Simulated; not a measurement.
# TiO2: the cell at several levels of theory

Cell and atoms of TiO2 in the database structure are relaxed in turn with PBE, r2SCAN and PBEsol.

Code: an electronic-structure code. PAW datasets, plane waves, zero pressure. No spin polarisation and no zero-point or thermal motion.

**1. Starting point**

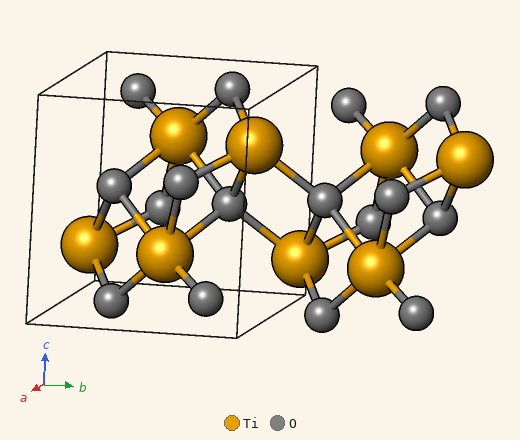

The structure, slightly off an axis: titanium amber, oxygen grey. 1×2×1 cells are drawn.

Structure file:

```cif
data_structure
_symmetry_space_group_name_H-M 'P2_1/c'
_symmetry_Int_Tables_number 14
_cell_length_a 4.8127
_cell_length_b 4.8719
_cell_length_c 5.0410
_cell_angle_alpha 90.000
_cell_angle_beta 99.856
_cell_angle_gamma 90.000
_cell_volume 116.45
loop_
_atom_site_label
_atom_site_type_symbol
_atom_site_symmetry_multiplicity
_atom_site_Wyckoff_symbol
_atom_site_fract_x
_atom_site_fract_y
_atom_site_fract_z
_atom_site_occupancy
Ti1 Ti 4 e 0.27744 0.44719 0.71315 1
O1 O 4 e 0.44536 0.74237 0.96677 1
O2 O 4 e 0.06384 0.32303 0.35156 1
```

**2. Relaxation with PBE**

Input file input.yaml:

```yaml
crystal:
  lattice:
    - [4.8126997814, 0.0, 0.0]
    - [0.0, 4.87188446, 0.0]
    - [-0.8628854487, 0.0, 4.9665942755]
  atoms:
    - { symbol: Ti, position: [0.27743526, 0.44719164, 0.71314827] }
    - { symbol: Ti, position: [0.72256474, 0.94719164, 0.78685173] }
    - { symbol: Ti, position: [0.72256474, 0.55280836, 0.28685173] }
    - { symbol: Ti, position: [0.27743526, 0.05280836, 0.21314827] }
    - { symbol: O, position: [0.44536099, 0.74236826, 0.96677186] }
    - { symbol: O, position: [0.55463901, 0.24236826, 0.53322814] }
    - { symbol: O, position: [0.55463901, 0.25763174, 0.03322814] }
    - { symbol: O, position: [0.44536099, 0.75763174, 0.46677186] }
    - { symbol: O, position: [0.06383822, 0.32303448, 0.35155674] }
    - { symbol: O, position: [0.93616178, 0.82303448, 0.14844326] }
    - { symbol: O, position: [0.93616178, 0.67696552, 0.64844326] }
    - { symbol: O, position: [0.06383822, 0.17696552, 0.85155674] }
kpoints:
  mp_grid: { grid: [6, 6, 6] }
hamiltonian:
  xc: pbe
scf:
  occupations: { method: fermi_dirac, width: 0.02 }
relax:
  f_tol: 0.005
  cell: {}
```

The program printed:

```text
Engine: dft, x86_64-unknown-linux-gnu
Pseudopotentials: kind: paw
Pseudopotential: Ti, paw, valence charge 12, recommended cutoff 420 eV (normal), Ti.paw
Pseudopotential: O, paw, valence charge 6, recommended cutoff 420 eV (normal), O.paw
Functional definition: PBE
  parameter kappa = 0.804
  parameter beta = 0.06672455060314922
  exchange = pbe_x(kappa = kappa, mu = beta*pi^2/3)
  correlation = pbe_c(beta = beta)
Crystal: 12 atoms, lattice volume = 116.451 Å³
Basis set: ecut = 420 eV, 2283 PW (Γ), exchange–correlation on 72×72×72 points (8 copies of the dense FFT grid, shifted against one another)
Bands: 60, of which v1, the nominal top of the filled ones, is band 48 counted from 1 (47 counted from 0)
Symmetry: 4 space group operations
Space group: P21/c (ITA 14), of the structure as read, at distance tolerance 4.9e-5 Å
k-points: 80 of 216
Non-local potential: Ti, projectors of the file, l = 0: 3, l = 1: 2, l = 2: 3, l = 3: 1
Non-local potential: O, projectors of the file, l = 0: 2, l = 1: 2, l = 2: 1
PAW form: soft (Blöchl's): semilocal exchange-correlation on the pseudo side does not see the compensation charge
PAW one-centre angular grid: Ti, 590 points (default); XC on 64 Gauss nodes
PAW one-centre angular grid: O, 110 points (default); XC on 64 Gauss nodes
Initial density: superposition of atomic densities (neutral atoms: chi_scale 0, normalization atom), corrected by the library's trained network
Initial wavefunctions: pseudopotential atomic-orbital guess
Functional: x = pbe(κ = 0.804, μ = 0.2195149727645171), c = pbe(β = 0.06672455060314922)
SCF iter   1: F=—  HF=-14554.192718 eV  |F-HF|=—  |Δ(HF+E_count)|=         —  Δρ=8.01e-3  dr2=6.97e-2  ethr=1.77e-3  ⟨swp⟩=6.0  Hψ=18123  notcnv=0
preconditioner: auto → Resta (q_TF=auto, 2.642 Å⁻¹)  ε∞=8.9  [insulator: Δε(μ)=2.219 eV  Ē_g=9.781 eV  σ=0.020 eV  W_gap=1.00  n_scr=30 (ndim 8)  ℏωp=27.5 eV  f_vac=0.024  D(μ)=0.00/eV (n_scr^D=0)  ε∞_Penn≈8.9]
SCF iter   2: F=—  HF=-14554.188095 eV  |F-HF|=—  |Δ(HF+E_count)|=   4.62e-3  Δρ=4.72e-3  dr2=1.63e-2  ethr=7.26e-5  ⟨swp⟩=2.2  Hψ=7854  notcnv=0  defer=534
SCF iter   3: F=—  HF=-14554.187005 eV  |F-HF|=—  |Δ(HF+E_count)|=   1.09e-3  Δρ=2.00e-3  dr2=1.73e-3  ethr=1.70e-5  ⟨swp⟩=2.0  Hψ=6616  notcnv=0  defer=534
SCF iter   4: F=—  HF=-14554.188587 eV  |F-HF|=—  |Δ(HF+E_count)|=   1.58e-3  Δρ=7.43e-4  dr2=7.61e-4  ethr=1.80e-6  ⟨swp⟩=2.0  Hψ=6608  notcnv=0  defer=534
SCF iter   5: F=—  HF=-14554.188537 eV  |F-HF|=—  |Δ(HF+E_count)|=   5.07e-5  Δρ=1.66e-4  dr2=3.61e-5  ethr=7.93e-7  ⟨swp⟩=2.0  Hψ=6004  notcnv=0  defer=534
SCF iter   6: F=—  HF=-14554.188476 eV  |F-HF|=—  |Δ(HF+E_count)|=   6.10e-5  Δρ=6.00e-5  dr2=5.25e-6  ethr=3.76e-8  ⟨swp⟩=2.2  Hψ=6998  notcnv=0  defer=534
SCF iter   7: F=—  HF=-14554.188476 eV  |F-HF|=—  |Δ(HF+E_count)|=   1.97e-7  Δρ=1.36e-5  dr2=1.97e-7  ethr=5.46e-9  ⟨swp⟩=2.0  Hψ=6140  notcnv=0  defer=534
SCF iter   8: F=-14554.188476 eV  HF=-14554.188476 eV  |F-HF|=1.33e-9  |Δ(HF+E_count)|=   1.81e-7  Δρ=4.93e-6  dr2=2.63e-8  ethr=1.04e-10  ⟨swp⟩=4.0  Hψ=15259  notcnv=0
SCF 1 converged in 8 iterations: F = -14554.188476 eV  dr2 = 2.63e-8
relax step   1: F+E_penalty+E_count = -14554.18847594 eV  Δ(F+E_penalty+E_count) = +0.000e0 eV  max|allowed force component| = 8.992e-2 eV/Å  Δτ_max = 0.0000 Å  P = +4.100 GPa  Ω = 116.451 Å³  (8 SCF iters, dr2 threshold 1.00e-7 eV, accepted)
[... from here on, the SCF cycles and remarks between the steps are left out ...]
relax step   2: F+E_penalty+E_count = -14554.20650787 eV  Δ(F+E_penalty+E_count) = -1.803e-2 eV  max|allowed force component| = 8.978e-2 eV/Å  Δτ_max = 0.0041 Å  P = +1.071 GPa  Ω = 117.899 Å³  energy of the carried Pulay correction = -7.292e-3 eV  (7 SCF iters, dr2 threshold 1.20e-6 eV, accepted)
relax step   3: F+E_penalty+E_count = -14554.20812795 eV  Δ(F+E_penalty+E_count) = -1.620e-3 eV  max|allowed force component| = 7.797e-2 eV/Å  Δτ_max = 0.0054 Å  P = -0.229 GPa  Ω = 118.592 Å³  energy of the carried Pulay correction = -1.075e-2 eV  (6 SCF iters, dr2 threshold 1.20e-6 eV, accepted)
relax step   4: F+E_penalty+E_count = -14554.20893812 eV  Δ(F+E_penalty+E_count) = -8.102e-4 eV  max|allowed force component| = 1.156e-1 eV/Å  Δτ_max = 0.0233 Å  P = -0.120 GPa  Ω = 118.767 Å³  energy of the carried Pulay correction = -1.162e-2 eV  (7 SCF iters, dr2 threshold 3.80e-7 eV, accepted)
relax step   5: F+E_penalty+E_count = -14554.21129141 eV  Δ(F+E_penalty+E_count) = -2.353e-3 eV  max|allowed force component| = 7.491e-2 eV/Å  Δτ_max = 0.0120 Å  P = -0.439 GPa  Ω = 119.168 Å³  energy of the carried Pulay correction = -1.361e-2 eV  (6 SCF iters, dr2 threshold 8.35e-7 eV, accepted)
relax step   6: F+E_penalty+E_count = -14554.21380322 eV  Δ(F+E_penalty+E_count) = -2.512e-3 eV  max|allowed force component| = 4.288e-3 eV/Å  Δτ_max = 0.0154 Å  P = +0.030 GPa  Ω = 119.284 Å³  energy of the carried Pulay correction = -1.418e-2 eV  (6 SCF iters, dr2 threshold 1.20e-6 eV, accepted)
relax step   7: F+E_penalty+E_count = -14554.21354064 eV  Δ(F+E_penalty+E_count) = +2.626e-4 eV  max|allowed force component| = 2.412e-3 eV/Å  Δτ_max = 0.0031 Å  P = -0.007 GPa  Ω = 119.344 Å³  energy of the carried Pulay correction = -1.448e-2 eV  (6 SCF iters, dr2 threshold 1.13e-8 eV, accepted)
relax step   8: F+E_penalty+E_count = -14554.23051026 eV  Δ(F+E_penalty+E_count) = -1.697e-2 eV  max|allowed force component| = 2.236e-3 eV/Å  Δτ_max = 0.0000 Å  P = +0.245 GPa  Ω = 119.344 Å³  stress off target by 3.14e-1 GPa  SCF on the basis re-selected at this cell (its energy is not comparable with the rows above)  (8 SCF iters)
relax step   9: F+E_penalty+E_count = -14554.22957056 eV  Δ(F+E_penalty+E_count) = +9.397e-4 eV  max|allowed force component| = 9.961e-3 eV/Å  Δτ_max = 0.0056 Å  P = +0.009 GPa  Ω = 119.579 Å³  energy of the carried Pulay correction = -1.173e-3 eV  (6 SCF iters, dr2 threshold 2.47e-7 eV, accepted)
relax step  10: F+E_penalty+E_count = -14554.22937901 eV  Δ(F+E_penalty+E_count) = +1.915e-4 eV  max|allowed force component| = 2.655e-3 eV/Å  Δτ_max = 0.0018 Å  P = -0.014 GPa  Ω = 119.620 Å³  energy of the carried Pulay correction = -1.380e-3 eV  (7 SCF iters, dr2 threshold 6.20e-9 eV, accepted)
relax step  11: F+E_penalty+E_count = -14554.23074009 eV  Δ(F+E_penalty+E_count) = -1.361e-3 eV  max|allowed force component| = 2.651e-3 eV/Å  Δτ_max = 0.0000 Å  P = -0.005 GPa  Ω = 119.620 Å³  stress off target by 1.94e-2 GPa  SCF on the basis re-selected at this cell (its energy is not comparable with the rows above)  (5 SCF iters)
basis re-selected at this cell: Δ(F+E_penalty+E_count) = -1.361e-3 eV, ΔP = +0.009 GPa vs the last step (what re-selecting the basis moved, of the pressure what is left beyond the Pulay correction that the steps carried, after the strain that the cell walked since its last selection, with what the two solves' SCF thresholds leave and, on support functions, any second-order correction that the steps lacked; it is no measure of the basis error at this ecutwfc). This SCF's stress stands 1.94e-2 GPa from its target on what of the cell is left free (relax.cell.stress_tol is 5.00e-2 GPa) and its largest allowed force component is 2.65e-3 eV/Å (relax.f_tol is 5.00e-3 eV/Å): within both
SCF converged after 5 iterations
Free energy (F): -14554.230740 eV
Harris-Foulkes:  -14554.230740 eV  (|F-HF|=4.37e-11)
Internal energy: -14554.230740 eV  (E = F + TS)
E sigma→0 (E₀):  -14554.230740 eV
Fermi energy:    10.989440 eV
--- Per-component energies (eV) ---
  E_band       = -701.471257
  E_kinetic    = 2493.221801
  E_local      = -5830.780654  (includes V_loc(G=0)·N_el)
  E_nonlocal   = 394.952000
  E_hartree    = 2220.955171
  E_xc         = -985.914931
  E_vxc        = -1248.851928  (∫ρ·V_xc dr)
  E_paw        = -5444.050697  (= ΣΔE_a)
  E_vpaw       = -951.943389  (= ΣTr[D̂ρ^β])
  E_aug_tail   = 0.020259  (compensation charges beyond the density's cutoff)
  E_ewald      = -7402.633689
  E_smearing   = -0.000000  (= −TS)
  E_closure    = -0.000000  (closes the sum)
  Σ components = -14554.230740   (vs F -14554.230740, Δ=0.00e0)
--- Forces (eV/Å), atoms counted from 1 ---
  atom   1  Ti    -0.00265147    -0.00070988    -0.00159154
  atom   2  Ti     0.00265147    -0.00070988     0.00159154
  atom   3  Ti     0.00265147     0.00070988     0.00159154
  atom   4  Ti    -0.00265147     0.00070988    -0.00159154
  atom   5  O     -0.00009182    -0.00079586    -0.00020547
  atom   6  O      0.00009182    -0.00079586     0.00020547
  atom   7  O      0.00009182     0.00079586     0.00020547
  atom   8  O     -0.00009182     0.00079586    -0.00020547
  atom   9  O      0.00038212    -0.00051217     0.00014084
  atom  10  O     -0.00038212    -0.00051217    -0.00014084
  atom  11  O     -0.00038212     0.00051217    -0.00014084
  atom  12  O      0.00038212     0.00051217     0.00014084
  max |Σ_I F_I| component: 0.00e0 eV/Å
--- Stress (GPa, compression-positive) ---
       -0.014370       0.000000      -0.011809
        0.000000      -0.009252       0.000000
       -0.011809       0.000000       0.008457
  P = ⅓ Tr σ = -0.0051 GPa (-0.051 kbar)
--- Band table (eV; the first three rows and the last of 80) ---
  k-point 0: bands = ["-46.8248", "-46.7935", "-46.7899", "-46.7893", "-23.2370", "-23.2281", "-23.1876", "-23.1506", "-23.0636", "-23.0319", "-23.0255", "-23.0146", "-22.9906", "-22.9799", "-22.9353", "-22.9129", "-8.5928", "-7.0370", "-6.9136", "-6.6894", "-6.6780", "-6.6730", "-6.6669", "-6.4166", "4.2571", "4.2627", "4.9471", "4.9914", "5.0378", "5.2059", "5.7754", "6.3468", "6.3839", "6.4172", "6.6081", "6.9438", "7.4557", "7.7107", "7.8349", "7.8950", "8.1534", "8.5623", "8.5653", "8.8416", "9.0470", "9.2184", "9.6975", "9.8260", "12.2237", "12.4329", "12.6880", "12.8270", "12.9558", "13.0702", "13.3273", "13.5868", "13.6633", "14.0110", "14.3773", "14.4272"]
[... 3 lines left out ...]
--- Relaxed structure (9 steps of the walk, 9 accepted, 2 SCFs on fresh bases) ---
  F+E_penalty+E_count = -14554.23074009 eV   max|allowed force component| = 2.651e-3 eV/Å   (the final SCF, on the basis selected at the relaxed cell)
  cell:  # Å, volume = 119.6203 Å³
    - [4.855234419197258, 2.1824497907027575e-18, -0.01965776012832751]
    - [2.2092886951203123e-18, 4.90521912945479, -9.818675816249769e-18]
    - [-0.8907979811755671, -1.040085055074831e-17, 5.026294110789395]
  atoms:
    - { symbol: Ti, position: [0.2756319887365566, 0.4417784005030881, 0.7175130939327009] }
    - { symbol: Ti, position: [0.7243680112634436, 0.9417784005030878, 0.782486906067299] }
    - { symbol: Ti, position: [0.7243680112634436, 0.5582215994969117, 0.28248690606729904] }
    - { symbol: Ti, position: [0.27563198873655664, 0.058221599496911886, 0.21751309393270093] }
    - { symbol: O, position: [0.45011673684982184, 0.7413325282762722, 0.9556901393451687] }
    - { symbol: O, position: [0.5498832631501782, 0.2413325282762722, 0.5443098606548312] }
    - { symbol: O, position: [0.5498832631501782, 0.2586674717237277, 0.04430986065483132] }
    - { symbol: O, position: [0.4501167368498219, 0.7586674717237275, 0.45569013934516867] }
    - { symbol: O, position: [0.06068743556694553, 0.3186720293969743, 0.35667748996594056] }
    - { symbol: O, position: [0.9393125644330541, 0.8186720293969743, 0.14332251003405938] }
    - { symbol: O, position: [0.9393125644330546, 0.6813279706030254, 0.6433225100340594] }
    - { symbol: O, position: [0.060687435566945475, 0.18132797060302552, 0.8566774899659403] }
```

It took 52 s on 1 × NVIDIA H100 80GB HBM3 with 2 threads of AMD EPYC 7R13 (Zen 3), shared host; peak host memory 1.3 GiB.

Step by step:

| step | energy change (meV/atom) | largest force (eV/Å) | pressure (GPa) | volume (Å³/atom) |
| --- | --- | --- | --- | --- |
| 1 | 0.0 | 0.0899 | 4.10 | 9.704 |
| 2 | -1.5 | 0.0898 | 1.07 | 9.825 |
| 3 | -1.6 | 0.0780 | -0.23 | 9.883 |
| 4 | -1.7 | 0.1156 | -0.12 | 9.897 |
| 5 | -1.9 | 0.0749 | -0.44 | 9.931 |
| 6 | -2.1 | 0.0043 | 0.03 | 9.940 |
| 7 | -2.1 | 0.0024 | -0.01 | 9.945 |
| 8 | -3.5 | 0.0022 | 0.24 | 9.945 |
| 9 | -3.4 | 0.0100 | 0.01 | 9.965 |
| 10 | -3.4 | 0.0027 | -0.01 | 9.968 |
| 11 | -3.5 | 0.0027 | -0.01 | 9.968 |

Steps 8, 11 solve the same cell on a plane-wave basis chosen anew, so the energy can jump there without a move.

The table lists every geometry solved, with passes on a fresh basis, whose energies don't compare exactly with the rows above.

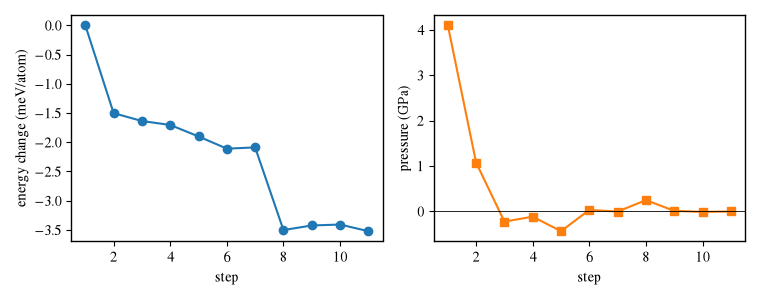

How energy and pressure fell into place.

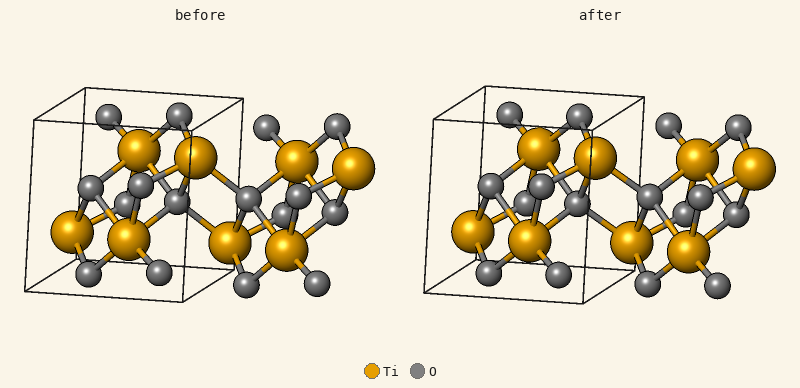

The cell before (left) and after (right), drawn at the same scale.

|  | before | after | change |
| --- | --- | --- | --- |
| a (Å) | 4.813 | 4.855 | +0.88 % |
| b (Å) | 4.872 | 4.905 | +0.68 % |
| c (Å) | 5.041 | 5.105 | +1.26 % |
| β (°) | 99.856 | 100.282 | +0.43 % |
| volume (Å³/atom) | 9.704 | 9.968 | +2.72 % |
| shortest distance (Å) | 1.877 | 1.868 | -0.45 % |
| space group | P2_1/c | P2_1/c | same |

(Part 1 of 3 ends here.)
